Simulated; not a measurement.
# S₂F+ (quintet): one geometry, many settings

What do other methods and options give for S₂F+ (quintet) at this geometry, and how long do they take?

Computed with an electronic-structure code, Gaussian basis. Level: the settings change from run to run.

32 further runs of the same task are left out: 16 that didn't finish, 16 set aside as unsound or not needed.

### Step 1. The geometry

The geometry is a PBE0/def2-TZVP stationary point (not a proven minimum) of the parent state, kept for this charge and spin.

3 atoms, charge 1, spin multiplicity 5.

Atoms are counted from 1 here; the program's logs count them from 0.

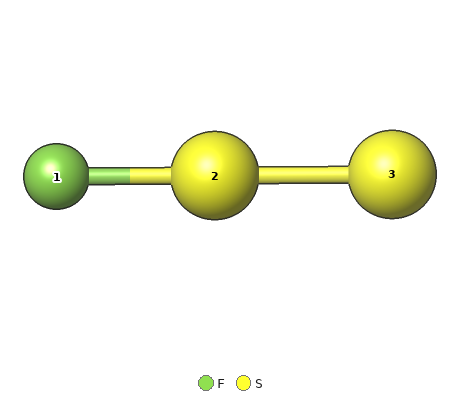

The structure; fluorine green, sulfur yellow; atoms are numbered from 1 in the order of the file.

### Step 2. BCCD(T) on ROHF/STO-3G

in.yaml reads:

```yaml
crystal:
  periodic: [false, false, false]
  atoms:
    - {symbol: F, position_ang: [0.000000, 0.000000, 1.810100]}
    - {symbol: S, position_ang: [0.000000, 0.000000, 0.070000]}
    - {symbol: S, position_ang: [0.000000, 0.000000, -1.880100]}
basis:
  gaussian: {orbitals: STO-3G}
total_charge: 1
magnetization: {spin_polarized: false, initial_magnetization: 4}
correlation: {method: bccd_t, electrons: valence}
```

Command:

```console
dft run in.yaml --threads 1 --pin off --events-out ev --progress --plain --max-ram 2393MiB
```

Log, shortened:

```text
Functional definition: HF
  name "HF"
  cite "Fock, Z. Phys. 61, 126 (1930) doi:10.1007/BF01340294"
  parent pbe
[...]
260 factors; integrals over basis functions are off by at most 2.1e-5 eV
[...]
mean field -24054.97495895 eV, -884.0040246937 hartree, gradient 2.0e-6 eV, S^2 6.000000; 24 other end points of the search recorded, 0 dependent functions left out
[...]
determinant -24054.97495895 eV, -884.0040246937 hartree, with singles and doubles -24057.12184094 eV, -884.0829211518 hartree
determinant -24054.46192220 eV, -883.9851709409 hartree, with singles and doubles -24056.94797179 eV, -884.0765315784 hartree
determinant -24054.19804898 eV, -883.9754737790 hartree, with singles and doubles -24055.42095910 eV, -884.0204148971 hartree
determinant -24054.11597098 eV, -883.9724574681 hartree, with singles and doubles -24057.17029983 eV, -884.0847019831 hartree
determinant -24053.70057622 eV, -883.9571919923 hartree, with singles and doubles -24054.76629020 eV, -883.9963562587 hartree
determinant -24053.05833199 eV, -883.9335899520 hartree, with singles and doubles -24053.88949742 eV, -883.9641347182 hartree
determinant -24053.05689720 eV, -883.9335372244 hartree, with singles and doubles -24055.80263691 eV, -884.0344412979 hartree
determinant -24052.22980107 eV, -883.9031420022 hartree, with singles and doubles -24052.99031599 eV, -883.9310904101 hartree
determinant -24052.05088353 eV, -883.8965669040 hartree, with singles and doubles -24053.89130100 eV, -883.9642009986 hartree
determinant -24051.84835427 eV, -883.8891240912 hartree, with singles and doubles -24053.88213764 eV, -883.9638642514 hartree
determinant -24054.97495895 eV, -884.0040246937 hartree, with singles and doubles -24057.20147433 eV, -884.0858476249 hartree
determinant -24054.46192220 eV, -883.9851709409 hartree, with singles and doubles -24057.13978456 eV, -884.0835805675 hartree
determinant -24054.11597098 eV, -883.9724574681 hartree, with singles and doubles -24057.16368698 eV, -884.0844589652 hartree
[...]
11 core orbitals not correlated: weight in the atoms' cores, before any rotation towards them, 1.000 or more for the frozen orbitals, at most 0.000 for the correlated occupied ones
reference -24054.11597098 eV, -883.9724574682 hartree; 11, 7 occupied and 1, 5 virtual orbitals, 260 factors
second order -2.00623025 eV of doubles, -0.13111652 eV of singles
cycle   1  -3.07106318 eV  change   -2.3e-2 eV  update   2.7e-2
[...]
cycle  17  -3.02303401 eV  change   -1.1e-6 eV  update   2.6e-6
perturbative correction -0.17201404 eV, -0.0063213995 hartree
WARN: these amplitudes may be one of several solutions (largest doubles amplitude 0.17, level shift 6.40 eV)
Total energy: -24057.31101904 eV, -884.0898733185 hartree
```

Wall time 2.9 s (1 thread of Arm Neoverse V1, shared host).

From the report: correlation -3.1950 eV; largest double amplitude 0.17. The report flags that the cluster equations may have other roots.

### Step 3. MP2 on UHF/cc-pVDZ

in.yaml reads:

```yaml
crystal:
  periodic: [false, false, false]
  atoms:
    - {symbol: F, position_ang: [0.000000, 0.000000, 1.810100]}
    - {symbol: S, position_ang: [0.000000, 0.000000, 0.070000]}
    - {symbol: S, position_ang: [0.000000, 0.000000, -1.880100]}
basis:
  gaussian: {orbitals: cc-pVDZ}
total_charge: 1
magnetization: {spin_polarized: true, initial_magnetization: 4}
correlation: {method: mp2, electrons: outside_noble_gas}
accuracy: high
```

Launched as before.

Log, shortened:

```text
Functional definition: HF
  name "HF"
  cite "Fock, Z. Phys. 61, 126 (1930) doi:10.1007/BF01340294"
  parent pbe
[...]
967 factors; integrals over basis functions are off by at most 3.8e-9 eV
[...]
mean field -24327.20158299 eV, -894.0081686054 hartree, gradient 9.6e-8 eV, S^2 6.065724; 7 other end points of the search recorded, 0 dependent functions left out
11 core orbitals not correlated: weight in the atoms' cores, before any rotation towards them, 1.000 or more for the frozen orbitals, at most 0.000 for the correlated occupied ones
reference -24327.20158299 eV, -894.0081686054 hartree; 11, 7 occupied and 28, 32 virtual orbitals, 967 factors
second order -10.16035653 eV of doubles, -0.00000000 eV of singles
Total energy: -24337.36193952 eV, -894.3815548208 hartree
```

Run time: 4.5 s. Hardware: 1 thread of Arm Neoverse V1, shared host.

From the report: ⟨S²⟩ of the determinant 6.066 (pure quintet: 6.00).

### Step 4. CCSD/6-31++G**

in.yaml reads:

```yaml
crystal:
  periodic: [false, false, false]
  atoms:
    - {symbol: F, position_ang: [0.000000, 0.000000, 1.810100]}
    - {symbol: S, position_ang: [0.000000, 0.000000, 0.070000]}
    - {symbol: S, position_ang: [0.000000, 0.000000, -1.880100]}
basis:
  gaussian: {orbitals: "6-31++G**"}
total_charge: 1
magnetization: {spin_polarized: false, initial_magnetization: 4}
hamiltonian: {xc: {name: B3LYP}}
correlation: {method: ccsd, electrons: outside_noble_gas}
```

Same command.

Log, shortened:

```text
Functional definition: B3LYP
  name "B3LYP"
  cite "Stephens, Devlin, Chabalowski & Frisch, J. Phys. Chem. 98, 11623 (1994) doi:10.1021/j100096a001"
  cite "Becke, Phys. Rev. A 38, 3098 (1988) doi:10.1103/PhysRevA.38.3098"
  cite "Lee, Yang & Parr, Phys. Rev. B 37, 785 (1988) doi:10.1103/PhysRevB.37.785"
  cite "Vosko, Wilk & Nusair, Can. J. Phys. 58, 1200 (1980) doi:10.1139/p80-159"
[...]
538 factors; integrals over basis functions are off by at most 9.1e-4 eV
[...]
mean field -24372.44519776 eV, -895.6708407811 hartree, gradient 5.2e-6 eV, S^2 6.000000; 1 other end points of the search recorded, 0 dependent functions left out
[...]
11 core orbitals not correlated: weight in the atoms' cores, before any rotation towards them, 1.000 or more for the frozen orbitals, at most 0.000 for the correlated occupied ones
reference -24324.53057056 eV, -893.9100107090 hartree; 11, 7 occupied and 43, 47 virtual orbitals, 538 factors
second order -11.62149510 eV of doubles, -0.85284087 eV of singles
cycle   1  -11.29749869 eV  change     1.2e0 eV  update   1.9e-1
[...]
cycle  13  -12.14452883 eV  change    1.3e-5 eV  update   1.6e-5
Total energy: -24336.67509939 eV, -894.3563139116 hartree
```

Run time: 10 s. Hardware: 1 thread of Arm Neoverse V1, shared host.

From the report: correlation -12.1445 eV; T1 0.023; largest double amplitude 0.05. The orbitals are Kohn-Sham ones, so correlation energy and T1 don't compare with those on Hartree-Fock orbitals.

### Step 5. BCCD(T) on UHF/cc-pVDZ

in.yaml reads:

```yaml
crystal:
  periodic: [false, false, false]
  atoms:
    - {symbol: F, position_ang: [0.000000, 0.000000, 1.810100]}
    - {symbol: S, position_ang: [0.000000, 0.000000, 0.070000]}
    - {symbol: S, position_ang: [0.000000, 0.000000, -1.880100]}
basis:
  gaussian: {orbitals: cc-pVDZ}
total_charge: 1
magnetization: {spin_polarized: true, initial_magnetization: 4}
correlation: {method: bccd_t, electrons: outside_noble_gas, diis_vectors: 4}
```

Same command.

Log, shortened:

```text
Functional definition: HF
  name "HF"
  cite "Fock, Z. Phys. 61, 126 (1930) doi:10.1007/BF01340294"
  parent pbe
[...]
519 factors; integrals over basis functions are off by at most 5.9e-4 eV
[...]
mean field -24327.20140108 eV, -894.0081619204 hartree, gradient 3.4e-6 eV, S^2 6.065723; 8 other end points of the search recorded, 0 dependent functions left out
determinant -24327.20140108 eV, -894.0081619204 hartree, with singles and doubles -24338.50372811 eV, -894.4235147779 hartree
determinant -24325.40066729 eV, -893.9419861742 hartree, with singles and doubles -24336.34770833 eV, -894.3442825122 hartree
determinant -24324.91682731 eV, -893.9242053829 hartree, with singles and doubles -24335.38653867 eV, -894.3089601788 hartree
determinant -24324.84577301 eV, -893.9215941856 hartree, with singles and doubles -24336.60452556 eV, -894.3537203712 hartree
11 core orbitals not correlated: weight in the atoms' cores, before any rotation towards them, 1.000 or more for the frozen orbitals, at most 0.000 for the correlated occupied ones
reference -24327.20140108 eV, -894.0081619204 hartree; 11, 7 occupied and 28, 32 virtual orbitals, 519 factors
second order -10.16033274 eV of doubles, -0.00000000 eV of singles
cycle   1  -11.23299610 eV  change    6.9e-2 eV  update   2.4e-2
[...]
cycle  16  -11.24699892 eV  change    6.6e-6 eV  update   4.8e-6
perturbative correction -0.43697653 eV, -0.0160585912 hartree
Total energy: -24338.88537653 eV, -894.4375400983 hartree
```

Run time: 14 s. Hardware: 1 thread of Arm Neoverse V1, shared host.

From the report: ⟨S²⟩ of the determinant 6.066 (pure quintet: 6.00); correlation -11.6840 eV; largest double amplitude 0.07.

### Step 6. NEVPT2(4,8)/cc-pVDZ

in.yaml: that of step 5 with these lines changed.

```diff
@@ -9,3 +9,3 @@
 total_charge: 1
-magnetization: {spin_polarized: true, initial_magnetization: 4}
-correlation: {method: bccd_t, electrons: outside_noble_gas, diis_vectors: 4}
+magnetization: {spin_polarized: false, initial_magnetization: 4}
+correlation: {method: sc_nevpt2, electrons: outside_noble_gas, active_space: {window: {electrons: 4, orbitals: 8}}}
```

The command is unchanged.

Log, shortened:

```text
Functional definition: HF
  name "HF"
  cite "Fock, Z. Phys. 61, 126 (1930) doi:10.1007/BF01340294"
  parent pbe
[...]
519 factors; integrals over basis functions are off by at most 5.9e-4 eV
[...]
mean field -24326.54796969 eV, -893.9841487598 hartree, gradient 4.0e-6 eV, S^2 6.000000; 9 other end points of the search recorded, 0 dependent functions left out
reference -24326.54796969 eV, -893.9841487598 hartree; 22, 18 occupied and 28, 32 virtual orbitals, 519 factors
state -24326.69132203 eV, -893.9894168608 hartree
state -24326.69132203 eV, -893.9894168608 hartree; corrected -24337.64331667 eV, -894.3918952405 hartree
Total energy: -24337.64331667 eV, -894.3918952405 hartree
```

It took 11 s on 1 thread of Arm Neoverse V1, shared host.

From the report: 20 determinants; active occupations 1.00, 1.00, 1.00, 1.00, 0.00, 0.00, 0.00, 0.00.

### Step 7. The runs in one table

 † marks a result that the program doubts.

```
                             level         correlated  functions  energy (eV)   time
          BCCD(T) on ROHF/STO-3G †            valence         23  -24057.3110  2.9 s
                MP2 on UHF/cc-pVDZ  outside noble gas         50  -24337.3619  4.5 s
CCSD/6-31++G** (on B3LYP orbitals)  outside noble gas         65  -24336.6751   10 s
            BCCD(T) on UHF/cc-pVDZ  outside noble gas         50  -24338.8854   14 s
               NEVPT2(4,8)/cc-pVDZ  outside noble gas         50  -24337.6433   11 s
```

### Step 8. Summary of results

| quantity | value |
| --- | --- |
| runs | 5 |
| quickest | BCCD(T) on ROHF/STO-3G †, 2.9 s |
| slowest | BCCD(T) on UHF/cc-pVDZ, 14 s |

In words: Total energies in different bases, with other cores or another treatment of relativity can't be set against each other. BCCD(T) on UHF/cc-pVDZ took 5 times as long as BCCD(T) on ROHF/STO-3G †; the jobs differ in more than the method.
